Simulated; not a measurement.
# ZnO: vibrational heat capacity

Zincite (ZnO, space group P6₃mc, No. 186), with a = 3.187 Å and c = 5.152 Å. The phonons behind the curve were computed with LDA by finite displacements in a 3 × 3 × 2 supercell (a plane-wave cutoff of 420 eV and 9 × 9 × 6 k-points for the unit cell), at the computed lattice constants.

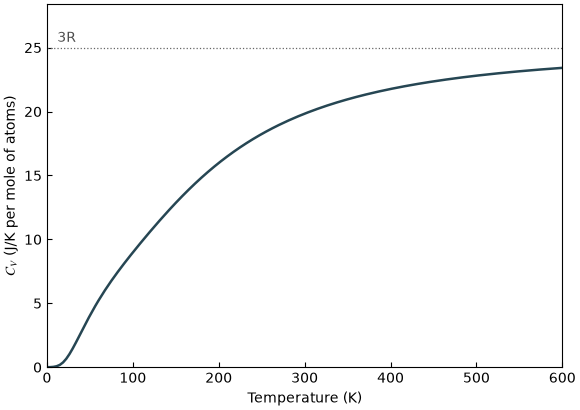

At 300 K the heat capacity is 19.8 J/K per mole of atoms, 80 % of the classical 3R = 24.9. It passes half of the classical value at 145 K. The highest phonon frequency is 562 cm⁻¹, which corresponds to 808 K: far below that temperature the stiffest modes are hardly excited. The calculation is harmonic and at constant volume, so a measured heat capacity at constant pressure lies somewhat higher at high temperature.

Cost of the run (finite-displacement phonons and thermal conductivity, LDA, ZnO, 4 atoms in the unit cell, k-mesh 9×9×6, cutoff 420 eV, supercell 3×3×2, third-order supercell 3×3×2, dense mesh 17×17×9): 31 min of wall time on 1 × NVIDIA GB200 (shared by up to 2 runs) with 18 threads of Arm Neoverse V2, shared host.
